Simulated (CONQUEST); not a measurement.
Single-point calculation, with input and output: BaTiO3

BaTiO3 (P1, 5 atoms in the cell), computed with Kohn-Sham DFT of a periodic cell, PBEsol, PseudoDojo NC PBEsol, no spin polarisation (CONQUEST 1.3).

The structure derives from an entry of the Crystallography Open Database. It belongs to a series of runs on one base structure; here: atoms moved at random by about 0.05 A.

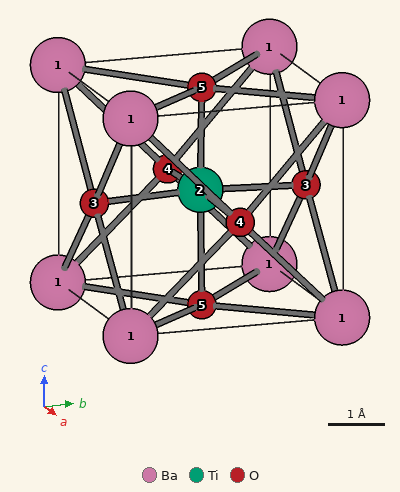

Figure 1. The structure (ball-and-stick view of the cell of the calculation, seen slightly off an axis; atoms are numbered from 1 in the order of the input). An atom can appear more than once, as a periodic image.

Input
```
IO.Title BaTiO3
IO.Coordinates coords.dat
IO.FractionalAtomicCoords T
IO.Iprint 2
IO.Iprint_init 1
General.NumberOfSpecies 3
General.PseudopotentialType hamann
AtomMove.TypeOfRun static
AtomMove.FullStress T
Grid.GridCutoff 150
DM.SolutionMethod diagon
Diag.MPMesh T
Diag.GammaCentred T
Diag.MPMeshX 7
Diag.MPMeshY 7
Diag.MPMeshZ 7
Diag.kT 0.00183747
minE.SCTolerance 1e-6
SC.MaxIters 100
IO.AtomChargeOutput T
%block ChemicalSpeciesLabel
1 137.330 Ba
2 47.880 Ti
3 16.000 O
%endblock
```

Machine: 1 thread of Intel Xeon @ 2.50GHz (Skylake/Cascade Lake), 189 GiB of memory available, shared host.

Launched with:
```bash
OMP_NUM_THREADS=1 Conquest
```

What the program printed
```
Simulation cell dimensions:     7.5585 a0 x     7.5585 a0 x     7.5929 a0

      Atomic coordinates (a0)
         Atom         X         Y         Z  Species
            1    0.1163    7.4836    0.0294        1
            2    3.7819    3.7557    3.8467        2
            3    3.7827    7.5306    3.7012        3
            4    0.0035    3.8808    3.6322        3
            5    3.7266    3.8283    7.4059        3

         Monkhorst-Pack mesh:   7 x   7 x   7 gamma-centred
        This calculation includes non-local pseudopotentials,
         with a maximum core radius of     10.78210748

    Job title: BaTiO3
    Job to be run: static calculation

    Ground state search:
      Support functions represented with PAO basis
      1:1 PAO to SF mapping
      Non-spin-polarised electrons
      Solving for the K matrix using diagonalisation
      Using Fermi-Dirac smearing

    Integration grid size:     48 x   48 x   48

    Integration grid spacing:  0.157 a0 x 0.157 a0 x 0.158 a0

    Number of species:  3
    --------------------------------------------------------
    |   #  mass (au)  Charge (e)  SF Rad (a0)  NSF  Label  |
    --------------------------------------------------------
    |   1    137.330      10.000       11.073   14  Ba     |
    |   2     47.880      12.000        8.542   19  Ti     |
    |   3     16.000       6.000        5.062   13  O      |
    --------------------------------------------------------
          SCF tolerance:                 0.00000100
          SCF iterations:               100

    LibXC version:  6. 2. 2
    Using the GGA functional Perdew, Burke & Ernzerhof SOL
    Using the GGA functional Perdew, Burke & Ernzerhof SOL

           radial cut-off to be used is taken to be max PAO cut-off radius for this species:   10.782107

           greatest ang. mom. for making density from PAOs:  2

           radial cut-off to be used is taken to be max PAO cut-off radius for this species:    8.226919

           greatest ang. mom. for making density from PAOs:  2

           radial cut-off to be used is taken to be max PAO cut-off radius for this species:    4.856058

           greatest ang. mom. for making density from PAOs:  2
    Minimum blocs/proc is     1728. Maximum blocs/proc is     1728
    set_atom_dens: In set_atomic_density, electrons :      40.000000000000
 matrix_size & matrix_size_padH =           72          72

    Screened ion int: energy:    -102.940281304893 Ha

    new_SC_potl: Starting.  Tolerance:  0.10000E-05

    PulayMixSC: Starting Pulay mixing, A_up =  0.500 A_dn =  0.500
    PulayMixSC: Spin non-polarised calculation.
          Harris-Foulkes Energy            :      -137.341952204422512 Ha
          (TS=0 as O(N) or entropic contribution is negligible)
          DFT Total Energy                 :      -136.698767385617145 Ha
          Total number of electrons        :        39.999999999999801
    PulayMixSC: Pulay iteration     1 residual:              0.89808E-02
          Harris-Foulkes Energy            :      -137.408345113017162 Ha
          GroundState Energy (E-(1/2)TS)   :      -137.408877045235442 Ha
          Free Energy (E-TS)               :      -137.409408977453722 Ha
          DFT Total Energy                 :      -134.778427533852096 Ha
          Total number of electrons        :        40.000013676107706
    PulayMixSC: Pulay iteration     2 residual:              0.17564E-01
          Harris-Foulkes Energy            :      -137.194611973290137 Ha
          (TS=0 as O(N) or entropic contribution is negligible)
          DFT Total Energy                 :      -137.058672097449374 Ha
          Total number of electrons        :        40.000016482834958
    PulayMixSC: Pulay iteration     3 residual:              0.36755E-02
          Harris-Foulkes Energy            :      -137.168395127073325 Ha
          (TS=0 as O(N) or entropic contribution is negligible)
          DFT Total Energy                 :      -137.118420329331911 Ha
          Total number of electrons        :        40.000018997659602
    PulayMixSC: Pulay iteration     4 residual:              0.22811E-02
          Harris-Foulkes Energy            :      -137.155959872001148 Ha
          (TS=0 as O(N) or entropic contribution is negligible)
          DFT Total Energy                 :      -137.152210724701746 Ha
          Total number of electrons        :        40.000025343650101
    PulayMixSC: Pulay iteration     5 residual:              0.71303E-03
          Harris-Foulkes Energy            :      -137.155379943389391 Ha
          (TS=0 as O(N) or entropic contribution is negligible)
          DFT Total Energy                 :      -137.154690929164275 Ha
          Total number of electrons        :        40.000027957989367
    PulayMixSC: Pulay iteration     6 residual:              0.29078E-03
          Harris-Foulkes Energy            :      -137.155292707134748 Ha
          (TS=0 as O(N) or entropic contribution is negligible)
          DFT Total Energy                 :      -137.154993199877708 Ha
          Total number of electrons        :        40.000027912141661
    PulayMixSC: Pulay iteration     7 residual:              0.17266E-03
          Harris-Foulkes Energy            :      -137.155234878468093 Ha
          (TS=0 as O(N) or entropic contribution is negligible)
          DFT Total Energy                 :      -137.155213017751095 Ha
          Total number of electrons        :        40.000028299221832
    PulayMixSC: Pulay iteration     8 residual:              0.47720E-04
          Harris-Foulkes Energy            :      -137.155230394928822 Ha
          (TS=0 as O(N) or entropic contribution is negligible)
          DFT Total Energy                 :      -137.155230161199256 Ha
          Total number of electrons        :        40.000028336937881
    PulayMixSC: Pulay iteration     9 residual:              0.57110E-05
          Harris-Foulkes Energy            :      -137.155230351911712 Ha
          (TS=0 as O(N) or entropic contribution is negligible)
          DFT Total Energy                 :      -137.155230350392230 Ha
          Total number of electrons        :        40.000028351926950
    PulayMixSC: Pulay iteration    10 residual:              0.79504E-06
    PulayMixSC: Reached SCF tolerance of  0.79504E-06 after     10 iterations
      | Number of electrons      =        40.000028
      |* band energy as 2Tr[K.H] =       -35.180668356630207 Ha
      |  screened ion-ion energy =      -102.940281304892636 Ha
      |  Ha correction           =        -0.248329775331714 Ha
      |  XC correction           =         1.214046295398440 Ha
      |* Harris-Foulkes energy   =      -137.155230351911712 Ha
      |* DFT total energy        =      -137.155230350392230 Ha
      |  estimated accuracy      =        -0.000000001519481 Ha

    force: Forces on atoms (Ha/a0)
    force:  Atom   X              Y              Z
    force:     1  -0.0087674362   0.0061193435  -0.0054287289
    force:     2   0.0035267203  -0.0002933928   0.0049275740
    force:     3   0.0015390938   0.0095586198  -0.0012881787
    force:     4  -0.0009982284  -0.0088481042   0.0026747251
    force:     5   0.0046775008  -0.0057899718   0.0003285616

    force: Maximum force :        0.00955862(Ha/a0) on atom         3 in y direction
    force: Force Residual:        0.00914260 Ha/a0
    force: Total stress:          1.70128328     0.20258152    -0.14586005 GPa
                             0.20258152     1.29491051     0.41014867
                            -0.14586005     0.41014867     0.45395942
    force: Average pressure:     -1.15005107 GPa

    force: Finished force
    get_E_and_F: Change in energy during last step of electronic optimisation:  0.43017E-07

    BIBLIOGRAPHY: Please consider citing the following references in the conquest.bib file

    CONQUEST:         Bowler2002pt, Miyazaki2004, Nakata2020
    Basis:            Bowler2019
    DM:               Bowler:2006xr
    Pseudopotentials: Hamann2013, Bowler2019
    XC references from LibXC:
```

File coords.dat
```
    7.5585265533     0.0000000000     0.0000000000
    0.0000000000     7.5585265533     0.0000000000
    0.0000000000     0.0000000000     7.5929195687
5
  0.0153840000   0.9900890000   0.0038750000 1 T T T
  0.5003450000   0.4968850000   0.5066190000 2 T T T
  0.5004510000   0.9963090000   0.4874480000 3 T T T
  0.0004610000   0.5134300000   0.4783700000 3 T T T
  0.4930380000   0.5064820000   0.9753670000 3 T T T
```

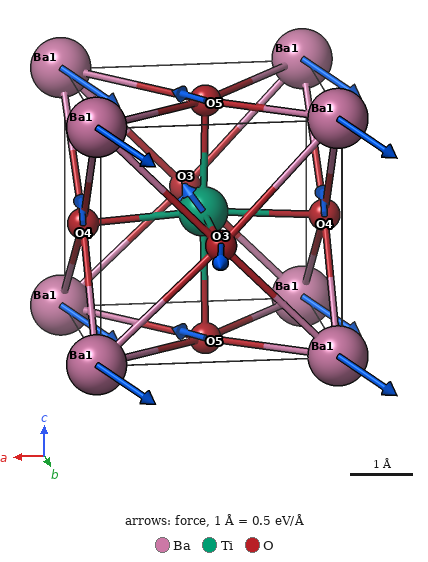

Figure 2. Forces on the atoms as blue arrows (ball-and-stick view of the cell of the calculation, seen at an oblique angle; atoms are numbered from 1 in the order of the input). The largest act on Ba1 (0.62 eV/Å); O3 (0.50 eV/Å); O4 (0.48 eV/Å); O5 (0.38 eV/Å), among others. The geometry is not a stationary point of this energy.

Summary

```json
{"quantity": "outcome", "value": "converged"}
{"quantity": "space group (tolerance 0.01 Å)", "value": "P1 (1)"}
{"quantity": "electrons treated", "value": "40"}
{"quantity": "free energy", "value": "−3732.1839 eV"}
{"quantity": "gap on the k-point mesh", "value": "1.76 eV"}
{"quantity": "pressure", "value": "−1.15 GPa"}
{"quantity": "largest force (length of the vector)", "value": "0.617 eV/Å"}
{"quantity": "wall time", "value": "17 min"}
{"quantity": "peak memory", "value": "1.5 GiB"}
```
